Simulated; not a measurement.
**SeO2: a trial structure relaxed**

Where does SeO2 go from the start given, structure reported for this formula (Pmc2_1, No. 26)?

Computed with an electronic-structure code (DFT PBE, scalar-relativistic, plane waves, PAW, unless a step's input says otherwise).

## 1. The starting structure

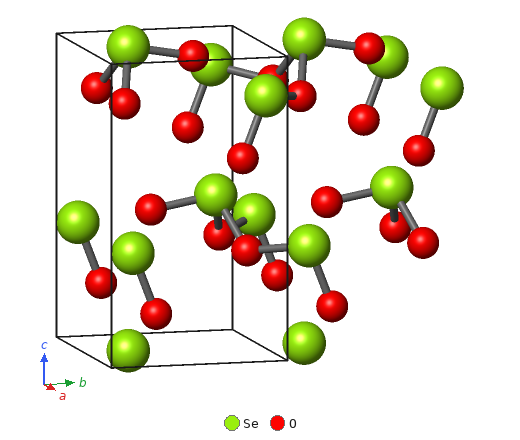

The starting structure, seen slightly off an axis (selenium green, oxygen red). 1×2×1 cells are drawn. Atoms on the faces are drawn again on the opposite ones.

Structure file:

```xyz
12
Lattice="5.0722 0.0000 0.0000 0.0000 4.4704 0.0000 0.0000 0.0000 7.5309" Properties=species:S:1:pos:R:3 pbc="T T T"
Se    2.5361    1.1248    0.0000
Se    2.5361    3.3456    3.7654
Se    0.0000    0.5449    2.8226
Se    0.0000    3.9255    6.5880
O     1.2528    0.6795    6.3335
O     3.8194    3.7909    2.5680
O     3.8194    0.6795    6.3335
O     1.2528    3.7909    2.5680
O     2.5361    2.7716    7.2372
O     2.5361    1.6988    3.4717
O     0.0000    3.3349    5.0608
O     0.0000    1.1355    1.2953
```

## 2. Quick check of gap, pressure and forces

File input.yaml:

```yaml
crystal:
  lattice:
    - [5.0722, 0.0, 0.0]
    - [0.0, 4.4704, 0.0]
    - [0.0, 0.0, 7.5309]
  atoms:
    - { symbol: Se, position: [0.5, 0.2516, 0.0] }
    - { symbol: Se, position: [0.5, 0.7484, 0.5] }
    - { symbol: Se, position: [0.0, 0.1219, 0.3748] }
    - { symbol: Se, position: [0.0, 0.8781, 0.8748] }
    - { symbol: O, position: [0.247, 0.152, 0.841] }
    - { symbol: O, position: [0.753, 0.848, 0.341] }
    - { symbol: O, position: [0.753, 0.152, 0.841] }
    - { symbol: O, position: [0.247, 0.848, 0.341] }
    - { symbol: O, position: [0.5, 0.62, 0.961] }
    - { symbol: O, position: [0.5, 0.38, 0.461] }
    - { symbol: O, position: [0.0, 0.746, 0.672] }
    - { symbol: O, position: [0.0, 0.254, 0.172] }
basis:
  ecutwfc: 420
kpoints:
  mp_grid: { grid: [4, 4, 4] }
hamiltonian:
  xc: pbe
scf:
  occupations: { method: gaussian, width: 0.1 }
  lower_state_search: "off"
output:
  forces: true
  stress: true
  eigenvalues: true
```

On the command line:

```sh
$ dft run input.yaml --threads 1 --pin off --max-ram 2560MiB --backend cpu --events-out ev --progress --plain --runs-dir out
```

The program printed:

```text
[... 35 lines left out ...]
SCF 1 converged in 9 iterations: F = -26403.746350 eV  dr2 = 1.35e-8
SCF converged after 9 iterations
Free energy (F): -26403.746350 eV
Harris-Foulkes:  -26403.746350 eV  (|F-HF|=2.18e-11)
Internal energy: -26403.746350 eV  (E = F + TS)
E sigma→0 (E₀):  -26403.746350 eV
Fermi energy:    7.141458 eV
--- Per-component energies (eV) ---
  E_band       = -1905.320426
  E_kinetic    = 1861.940752
  E_local      = -13951.450366  (includes V_loc(G=0)·N_el)
  E_nonlocal   = -1967.479776
  E_hartree    = 6365.259808
  E_xc         = -998.861001
  E_vxc        = -1135.334411  (∫ρ·V_xc dr)
  E_paw        = -8927.927808  (= ΣΔE_a)
  E_vpaw       = 556.464613  (= ΣTr[D̂ρ^β])
  E_aug_tail   = 0.016716  (compensation charges beyond the density's cutoff)
  E_ewald      = -8785.244675
  E_smearing   = -0.000000  (= −TS)
  E_closure    = 0.000000  (closes the sum)
  Σ components = -26403.746350   (vs F -26403.746350, Δ=0.00e0)
--- Forces (eV/Å), atoms counted from 1 ---
  atom   1  Se     0.00000000     1.19839243     0.44194895
  atom   2  Se     0.00000000    -1.19839243     0.44194895
  atom   3  Se     0.00000000     1.32271372     0.92667846
  atom   4  Se     0.00000000    -1.32271372     0.92667846
  atom   5  O      0.66662284     0.73257571    -0.49040844
  atom   6  O     -0.66662284    -0.73257571    -0.49040844
  atom   7  O     -0.66662284     0.73257571    -0.49040844
  atom   8  O      0.66662284    -0.73257571    -0.49040844
  atom   9  O      0.00000000    -1.12672533     0.14014721
  atom  10  O      0.00000000     1.12672533     0.14014721
  atom  11  O      0.00000000    -0.18963233    -0.52797178
  atom  12  O      0.00000000     0.18963233    -0.52797178
  max |Σ_I F_I| component: 2.81e-5 eV/Å
--- Stress (GPa, compression-positive) ---
        7.227374       0.000000       0.000000
        0.000000       3.275893       0.000000
        0.000000       0.000000       5.670710
  P = ⅓ Tr σ = 5.3913 GPa (53.913 kbar)
--- Band table (eV; the first three rows and the last of 27) ---
  k-point 0: bands = ["-43.9695", "-43.9695", "-43.9588", "-43.9588", "-43.8296", "-43.8296", "-43.8263", "-43.8263", "-43.8243", "-43.8243", "-43.8110", "-43.8109", "-43.7664", "-43.7664", "-43.6812", "-43.6810", "-43.6718", "-43.6717", "-43.6063", "-43.6063", "-16.1124", "-15.8765", "-13.6113", "-13.4545", "-13.0480", "-13.0077", "-12.2484", "-12.1898", "-7.3446", "-7.3221", "-4.3429", "-3.2924", "-1.3758", "-1.1424", "-1.1165", "-1.0625", "-0.2282", "0.1922", "0.9481", "1.2078", "1.2399", "1.5455", "2.5354", "2.7555", "3.0566", "3.2747", "3.3554", "3.5944", "3.9322", "4.1473", "4.1998", "4.4817", "4.5576", "4.6414", "4.7559", "5.0121", "8.9806", "9.0312", "9.8165", "10.0480", "10.4888", "10.5361", "10.8004", "11.5272", "11.7570"]
  k-point 1: bands = ["-43.9695", "-43.9695", "-43.9588", "-43.9588", "-43.8296", "-43.8296", "-43.8263", "-43.8263", "-43.8243", "-43.8243", "-43.8110", "-43.8109", "-43.7664", "-43.7664", "-43.6812", "-43.6810", "-43.6717", "-43.6717", "-43.6063", "-43.6063", "-16.0808", "-15.9144", "-13.5827", "-13.4723", "-13.0421", "-13.0137", "-12.2423", "-12.2009", "-7.3422", "-7.3262", "-4.2171", "-3.4869", "-1.3335", "-1.1125", "-1.1095", "-1.0733", "-0.1781", "0.1218", "1.0336", "1.2155", "1.2381", "1.4459", "2.6193", "2.7415", "3.1033", "3.2599", "3.3681", "3.4953", "3.9511", "4.1375", "4.2238", "4.5283", "4.5428", "4.6949", "4.7170", "4.9537", "8.9575", "9.0000", "9.8039", "9.9443", "10.6423", "10.6529", "10.8176", "11.4429", "11.7202"]
  k-point 2: bands = ["-43.9695", "-43.9695", "-43.9588", "-43.9588", "-43.8296", "-43.8296", "-43.8263", "-43.8263", "-43.8243", "-43.8243", "-43.8109", "-43.8109", "-43.7664", "-43.7664", "-43.6811", "-43.6811", "-43.6717", "-43.6717", "-43.6063", "-43.6063", "-16.0007", "-16.0007", "-13.5221", "-13.5221", "-13.0280", "-13.0280", "-12.2241", "-12.2241", "-7.3351", "-7.3351", "-3.8836", "-3.8836", "-1.2270", "-1.2270", "-1.0570", "-1.0570", "-0.0388", "-0.0388", "1.2294", "1.2294", "1.2369", "1.2369", "2.7193", "2.7193", "3.1977", "3.1977", "3.3785", "3.3785", "4.0247", "4.0247", "4.4235", "4.4235", "4.6243", "4.6243", "4.8143", "4.8143", "8.9514", "8.9514", "9.8277", "9.8277", "10.7902", "10.7902", "11.0430", "11.0430", "11.8629"]
  k-point 26: bands = ["-43.9694", "-43.9694", "-43.9588", "-43.9588", "-43.8296", "-43.8296", "-43.8262", "-43.8262", "-43.8246", "-43.8246", "-43.8109", "-43.8109", "-43.7663", "-43.7663", "-43.6811", "-43.6811", "-43.6717", "-43.6717", "-43.6063", "-43.6063", "-15.2278", "-15.2278", "-14.8087", "-14.8087", "-12.5268", "-12.5268", "-12.5163", "-12.5163", "-5.8929", "-5.8929", "-5.5923", "-5.5923", "-1.2980", "-1.2980", "-1.0831", "-1.0831", "0.4456", "0.4456", "1.6185", "1.6185", "1.9765", "1.9765", "2.1512", "2.1512", "3.1102", "3.1102", "3.4187", "3.4187", "4.2840", "4.2840", "4.4737", "4.4737", "4.6150", "4.6150", "4.6355", "4.6355", "9.3499", "9.3499", "9.9395", "9.9395", "10.4753", "10.4753", "11.2927", "11.2927", "11.6578"]
```

Run time: 36 s. Hardware: 1 thread of Arm Neoverse V1, shared host; peak memory 0.48 GiB.

The probe gives pressure 5.4 GPa, largest force 1.62 eV/Å, gap on this mesh 3.62 eV. Stress or forces are large, so a loose relaxation on a coarse mesh comes first.

## 3. Coarse relaxation

input.yaml: that of step 2 with these lines changed.

```diff
@@ -21,3 +21,3 @@
 kpoints:
-  mp_grid: { grid: [4, 4, 4] }
+  mp_grid: { grid: [4, 4, 2] }
 hamiltonian:
@@ -31 +31,6 @@
   eigenvalues: true
+relax:
+  adjacent_minimum: "off"
+  f_tol: 0.04
+  max_steps: 70
+  cell: { stress_tol: 0.4 }
```

On the command line:

```sh
$ dft run input.yaml --threads 1 --pin off --max-ram 2560MiB --backend cpu --events-out ev --progress --plain --runs-dir out
```

The program printed:

```text
Warning: RAYON_NUM_THREADS=1 ignored (pool sized by the plan → 1); use --threads N
Engine: dft, aarch64-unknown-linux-gnu
Pseudopotentials: kind: paw
Pseudopotential: Se, paw, valence charge 16, recommended cutoff 420 eV (normal), Se.paw
Pseudopotential: O, paw, valence charge 6, recommended cutoff 420 eV (normal), O.paw
Functional definition: PBE
  parameter kappa = 0.804
  parameter beta = 0.06672455060314922
  exchange = pbe_x(kappa = kappa, mu = beta*pi^2/3)
  correlation = pbe_c(beta = beta)
Crystal: 12 atoms, lattice volume = 170.761 Å³
Basis set: ecut = 420 eV, 3363 PW (Γ), exchange–correlation on 72×60×108 points (8 copies of the dense FFT grid, shifted against one another)
Bands: 68, of which v1, the nominal top of the filled ones, is band 56 counted from 1 (55 counted from 0)
Symmetry: 4 space group operations
Space group: Pmc21 (ITA 26), of the structure as read, at distance tolerance 5.5e-5 Å
k-points: 18 of 32
Non-local potential: Se, projectors of the file, l = 0: 2, l = 1: 2, l = 2: 3, l = 3: 1
Non-local potential: O, projectors of the file, l = 0: 2, l = 1: 2, l = 2: 1
PAW form: soft (Blöchl's): semilocal exchange-correlation on the pseudo side does not see the compensation charge
PAW one-centre angular grid: Se, 590 points (default); XC on 64 Gauss nodes
PAW one-centre angular grid: O, 110 points (default); XC on 64 Gauss nodes
Initial density: superposition of atomic densities (neutral atoms: chi_scale 0, normalization atom), corrected by the library's trained network
Initial wavefunctions: pseudopotential atomic-orbital guess
Functional: x = pbe(κ = 0.804, μ = 0.2195149727645171), c = pbe(β = 0.06672455060314922)
SCF iter   1: F=—  HF=-26403.740116 eV  |F-HF|=—  |Δ(HF+E_count)|=         —  Δρ=2.60e-3  dr2=5.32e-3  ethr=1.77e-3  ⟨swp⟩=6.4  Hψ=4981  notcnv=0
preconditioner: auto → Resta (q_TF=auto, 2.543 Å⁻¹)  ε∞=4.4  [insulator: Δε(μ)=3.609 eV  Ē_g=13.121 eV  σ=0.100 eV  W_gap=1.00  n_scr=48 (ndim 8)  ℏωp=24.1 eV  f_vac=0.123  D(μ)=0.00/eV (n_scr^D=0)  ε∞_Penn≈4.4]
SCF iter   2: F=—  HF=-26403.744117 eV  |F-HF|=—  |Δ(HF+E_count)|=   4.00e-3  Δρ=1.42e-3  dr2=1.44e-3  ethr=4.75e-6  ⟨swp⟩=2.0  Hψ=2356  notcnv=0
SCF iter   3: F=—  HF=-26403.745525 eV  |F-HF|=—  |Δ(HF+E_count)|=   1.41e-3  Δρ=7.09e-4  dr2=4.59e-4  ethr=1.29e-6  ⟨swp⟩=2.0  Hψ=1531  notcnv=0
SCF iter   4: F=—  HF=-26403.746009 eV  |F-HF|=—  |Δ(HF+E_count)|=   4.84e-4  Δρ=1.52e-4  dr2=3.28e-5  ethr=4.10e-7  ⟨swp⟩=2.0  Hψ=1704  notcnv=0
SCF iter   5: F=—  HF=-26403.745995 eV  |F-HF|=—  |Δ(HF+E_count)|=   1.44e-5  Δρ=7.25e-5  dr2=8.39e-6  ethr=2.93e-8  ⟨swp⟩=2.0  Hψ=2136  notcnv=0
SCF iter   6: F=—  HF=-26403.746000 eV  |F-HF|=—  |Δ(HF+E_count)|=   5.00e-6  Δρ=3.69e-5  dr2=2.04e-6  ethr=7.50e-9  ⟨swp⟩=2.0  Hψ=1656  notcnv=0
SCF iter   7: F=—  HF=-26403.746000 eV  |F-HF|=—  |Δ(HF+E_count)|=   5.37e-7  Δρ=1.38e-5  dr2=2.81e-7  ethr=1.82e-9  ⟨swp⟩=2.0  Hψ=1669  notcnv=0
SCF iter   8: F=—  HF=-26403.746000 eV  |F-HF|=—  |Δ(HF+E_count)|=   1.17e-7  Δρ=8.26e-6  dr2=1.02e-7  ethr=8.93e-11  ⟨swp⟩=7.9  Hψ=4653  notcnv=0
SCF iter   9: F=-26403.746000 eV  HF=-26403.746000 eV  |F-HF|=1.02e-10  |Δ(HF+E_count)|=   1.50e-8  Δρ=2.90e-6  dr2=1.30e-8  ethr=8.93e-11  ⟨swp⟩=4.0  Hψ=3669  notcnv=0
SCF 1 converged in 9 iterations: F = -26403.746000 eV  dr2 = 1.30e-8
relax step   1: F+E_penalty+E_count = -26403.74600041 eV  Δ(F+E_penalty+E_count) = +0.000e0 eV  max|allowed force component| = 1.323e0 eV/Å  Δτ_max = 0.0000 Å  P = +5.391 GPa  Ω = 170.761 Å³  (9 SCF iters, dr2 threshold 1.00e-7 eV, accepted)
[... from here on, the SCF cycles and remarks between the steps are left out ...]
relax step   2: F+E_penalty+E_count = -26403.93387061 eV  Δ(F+E_penalty+E_count) = -1.879e-1 eV  max|allowed force component| = 9.875e-1 eV/Å  Δτ_max = 0.1059 Å  P = +1.269 GPa  Ω = 188.494 Å³  energy of the carried Pulay correction = -6.103e-2 eV  (8 SCF iters, dr2 threshold 1.20e-6 eV, accepted)
relax step   3: F+E_penalty+E_count = -26403.72409763 eV  Δ(F+E_penalty+E_count) = +2.098e-1 eV  max|allowed force component| = 2.169e0 eV/Å  Δτ_max = 0.1826 Å  P = -0.966 GPa  Ω = 185.953 Å³  energy of the carried Pulay correction = -5.266e-2 eV  (9 SCF iters, dr2 threshold 1.20e-6 eV, rejected (line search))
relax step   4: F+E_penalty+E_count = -26404.01889874 eV  Δ(F+E_penalty+E_count) = -8.503e-2 eV  max|allowed force component| = 1.467e-1 eV/Å  Δτ_max = 0.0506 Å  P = -0.116 GPa  Ω = 187.648 Å³  energy of the carried Pulay correction = -5.826e-2 eV  (11 SCF iters, accepted)
relax step   5: F+E_penalty+E_count = -26404.02008333 eV  Δ(F+E_penalty+E_count) = -1.185e-3 eV  max|allowed force component| = 3.956e-2 eV/Å  Δτ_max = 0.0310 Å  P = -0.023 GPa  Ω = 188.038 Å³  energy of the carried Pulay correction = -5.954e-2 eV  (8 SCF iters, dr2 threshold 1.20e-6 eV, accepted)
relax step   6: F+E_penalty+E_count = -26404.12498743 eV  Δ(F+E_penalty+E_count) = -1.049e-1 eV  max|allowed force component| = 3.537e-2 eV/Å  Δτ_max = 0.0000 Å  P = +0.835 GPa  Ω = 188.038 Å³  stress off target by 1.08e0 GPa  SCF on the basis re-selected at this cell (its energy is not comparable with the rows above)  (7 SCF iters)
relax step   7: F+E_penalty+E_count = -26404.12863923 eV  Δ(F+E_penalty+E_count) = -3.652e-3 eV  max|allowed force component| = 4.035e-2 eV/Å  Δτ_max = 0.0450 Å  P = +0.428 GPa  Ω = 193.401 Å³  energy of the carried Pulay correction = -1.955e-2 eV  (7 SCF iters, dr2 threshold 1.20e-6 eV, accepted)
relax step   8: F+E_penalty+E_count = -26404.10417199 eV  Δ(F+E_penalty+E_count) = +2.447e-2 eV  max|allowed force component| = 3.114e-1 eV/Å  Δτ_max = 0.0451 Å  P = -0.012 GPa  Ω = 198.710 Å³  energy of the carried Pulay correction = -4.270e-2 eV  (8 SCF iters, dr2 threshold 6.76e-7 eV, rejected (line search))
relax step   9: F+E_penalty+E_count = -26404.11878980 eV  Δ(F+E_penalty+E_count) = +9.849e-3 eV  max|allowed force component| = 1.568e-2 eV/Å  Δτ_max = 0.0258 Å  P = +0.050 GPa  Ω = 197.462 Å³  energy of the carried Pulay correction = -3.690e-2 eV  (10 SCF iters, accepted)
relax step  10: F+E_penalty+E_count = -26404.16064093 eV  Δ(F+E_penalty+E_count) = -4.185e-2 eV  max|allowed force component| = 2.113e-2 eV/Å  Δτ_max = 0.0000 Å  P = +0.167 GPa  Ω = 197.462 Å³  stress off target by 3.29e-1 GPa  SCF on the basis re-selected at this cell (its energy is not comparable with the rows above)  (6 SCF iters)
basis re-selected at this cell: Δ(F+E_penalty+E_count) = -4.185e-2 eV, ΔP = +0.118 GPa vs the last step (what re-selecting the basis moved, of the pressure what is left beyond the Pulay correction that the steps carried, after the strain that the cell walked since its last selection, with what the two solves' SCF thresholds leave and, on support functions, any second-order correction that the steps lacked; it is no measure of the basis error at this ecutwfc). The dense FFT grid was sized anew with the basis: this SCF ran on 36×32×60 points, the steps before it on 36×32×54, so part of this shift can come from that change (see relax.cell in the input reference). This SCF's stress stands 3.29e-1 GPa from its target on what of the cell is left free (relax.cell.stress_tol is 4.00e-1 GPa) and its largest allowed force component is 2.11e-2 eV/Å (relax.f_tol is 4.00e-2 eV/Å): within both
SCF converged after 6 iterations
Free energy (F): -26404.160641 eV
Harris-Foulkes:  -26404.160641 eV  (|F-HF|=2.84e-9)
Internal energy: -26404.160641 eV  (E = F + TS)
E sigma→0 (E₀):  -26404.160641 eV
Fermi energy:    5.235349 eV
--- Per-component energies (eV) ---
  E_band       = -2081.280169
  E_kinetic    = 1851.416943
  E_local      = -15127.429266  (includes V_loc(G=0)·N_el)
  E_nonlocal   = -1969.149511
  E_hartree    = 6867.942643
  E_xc         = -995.654758
  E_vxc        = -1130.788896  (∫ρ·V_xc dr)
  E_paw        = -8926.090553  (= ΣΔE_a)
  E_vpaw       = 558.761321  (= ΣTr[D̂ρ^β])
  E_aug_tail   = 0.016719  (compensation charges beyond the density's cutoff)
  E_ewald      = -8105.212859
  E_smearing   = -0.000000  (= −TS)
  E_closure    = -0.000000  (closes the sum)
  Σ components = -26404.160641   (vs F -26404.160641, Δ=0.00e0)
--- Forces (eV/Å), atoms counted from 1 ---
  atom   1  Se     0.00000000     0.00483100    -0.00597386
  atom   2  Se     0.00000000    -0.00483100    -0.00597386
  atom   3  Se     0.00000000     0.00732213    -0.02113147
  atom   4  Se     0.00000000    -0.00732213    -0.02113147
  atom   5  O      0.00254634     0.00222551     0.00427349
  atom   6  O     -0.00254634    -0.00222551     0.00427349
  atom   7  O     -0.00254634     0.00222551     0.00427349
  atom   8  O      0.00254634    -0.00222551     0.00427349
  atom   9  O      0.00000000    -0.00436130     0.00201490
  atom  10  O      0.00000000     0.00436130     0.00201490
  atom  11  O      0.00000000     0.00525274     0.01654537
  atom  12  O      0.00000000    -0.00525274     0.01654537
  max |Σ_I F_I| component: 3.83e-6 eV/Å
--- Stress (GPa, compression-positive) ---
        0.031394       0.000000       0.000000
        0.000000       0.140715       0.000000
        0.000000       0.000000       0.329351
  P = ⅓ Tr σ = 0.1672 GPa (1.672 kbar)
--- Band table (eV; the first three rows and the last of 18) ---
  k-point 0: bands = ["-45.5472", "-45.5472", "-45.5396", "-45.5396", "-45.5390", "-45.5390", "-45.5337", "-45.5337", "-45.4191", "-45.4191", "-45.4120", "-45.4119", "-45.4017", "-45.4017", "-45.3981", "-45.3980", "-45.3464", "-45.3464", "-45.3406", "-45.3405", "-17.1670", "-17.0118", "-15.3620", "-15.2842", "-14.2632", "-14.2443", "-13.9586", "-13.8807", "-8.7119", "-8.6776", "-5.9329", "-5.2378", "-2.6868", "-2.4649", "-2.4606", "-2.4184", "-1.6275", "-1.1708", "-0.4483", "-0.2146", "-0.0536", "0.0421", "1.0297", "1.2028", "1.6063", "1.6695", "1.7331", "1.7375", "2.2512", "2.4409", "2.5007", "2.8053", "2.9591", "2.9620", "3.1468", "3.2510", "6.9675", "7.1235", "7.8801", "7.9350", "8.3885", "8.4752", "8.5724", "9.4847", "10.1418", "10.3311", "11.5979", "12.4116"]
[... 3 lines left out ...]
--- Relaxed structure (8 steps of the walk, 6 accepted, 2 SCFs on fresh bases) ---
  F+E_penalty+E_count = -26404.16064093 eV   max|allowed force component| = 2.113e-2 eV/Å   (the final SCF, on the basis selected at the relaxed cell)
  cell:  # Å, volume = 197.4616 Å³
    - [5.224123435466512, 0.0, 0.0]
    - [0.0, 4.673306264344702, 0.0]
    - [0.0, 0.0, 8.088070713509005]
  atoms:
    - { symbol: Se, position: [0.5, 0.2569839225390975, -0.005385454076676089] }
    - { symbol: Se, position: [0.5, 0.7430160774609025, 0.49461454592332393] }
    - { symbol: Se, position: [-7.125127640113459e-21, 0.10267192323881956, 0.36677623899839784] }
    - { symbol: Se, position: [-7.125127640113459e-21, 0.8973280767611805, 0.8667762389983976] }
    - { symbol: O, position: [0.2510760685233117, 0.16735031006648837, 0.8421265401753644] }
    - { symbol: O, position: [0.7489239314766882, 0.8326496899335116, 0.3421265401753643] }
    - { symbol: O, position: [0.7489239314766882, 0.16735031006648837, 0.8421265401753644] }
    - { symbol: O, position: [0.2510760685233117, 0.8326496899335116, 0.3421265401753643] }
    - { symbol: O, position: [0.5, 0.6036346116870596, 0.9687849790579314] }
    - { symbol: O, position: [0.5, 0.3963653883129406, 0.4687849790579316] }
    - { symbol: O, position: [-7.125127640113459e-21, 0.7806110820197676, 0.6753711556696185] }
    - { symbol: O, position: [-7.125127640113459e-21, 0.21938891798023244, 0.17537115566961836] }
```

Run time: 4.6 min. Hardware: 1 thread of Arm Neoverse V1, shared host; peak memory 0.48 GiB.

Step by step:

```
step  E - E(step 1) (eV/cell)  largest force component (eV/Å)  pressure (GPa)  volume (Å³)
   1                   0.0000                          1.3228            5.39       170.76
   2                  -0.1879                          0.9875            1.27       188.49
   3                   0.0219                          2.1689           -0.97       185.95
   4                  -0.2729                          0.1467           -0.12       187.65
   5                  -0.2741                          0.0396           -0.02       188.04
   6                  -0.3790                          0.0354            0.83       188.04
   7                  -0.3826                          0.0403            0.43       193.40
   8                  -0.3582                          0.3114           -0.01       198.71
   9                  -0.3728                          0.0157            0.05       197.46
  10                  -0.4146                          0.0211            0.17       197.46
```

Step 1 is the start. Steps 6, 10 each repeat the geometry before them on a plane-wave basis chosen anew, so the energy can jump there without any move. Steps 3, 8 were tried and not accepted.

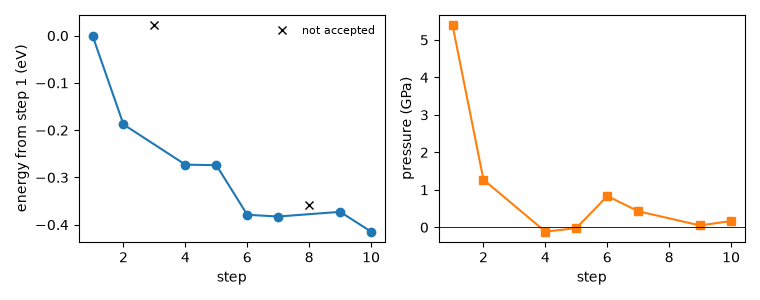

Energy and pressure along the relaxation.

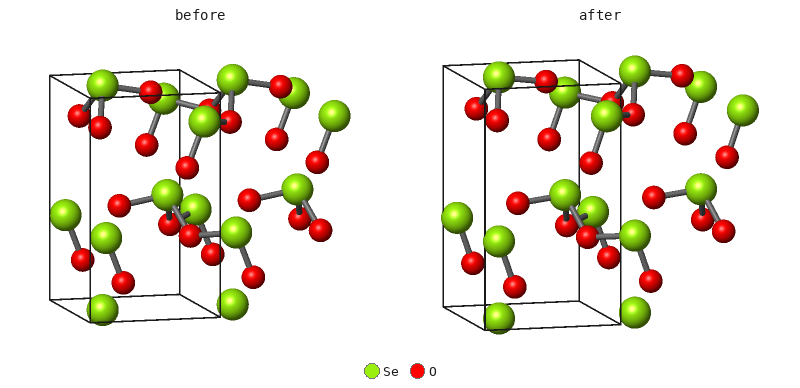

Before and after, at one scale.

|  | before | after | change |
| --- | --- | --- | --- |
| a (Å) | 5.072 | 5.224 | +3.0 % |
| b (Å) | 4.470 | 4.673 | +4.5 % |
| c (Å) | 7.531 | 8.088 | +7.4 % |
| volume (Å³/atom) | 14.23 | 16.46 | +15.6 % |
| shortest distance (Å) | 1.637 | 1.633 | -0.2 % |
| space group (0.01 Å) | Pmc2_1 | Pmc2_1 | same |

The end holds layers, chains or molecules that no bond joins, and this functional has no dispersion term, so the space between them comes out too large.

The run keeps the 4 symmetry operations of the start, so it could not have lowered the symmetry.

(Part 1 of 2 ends here.)
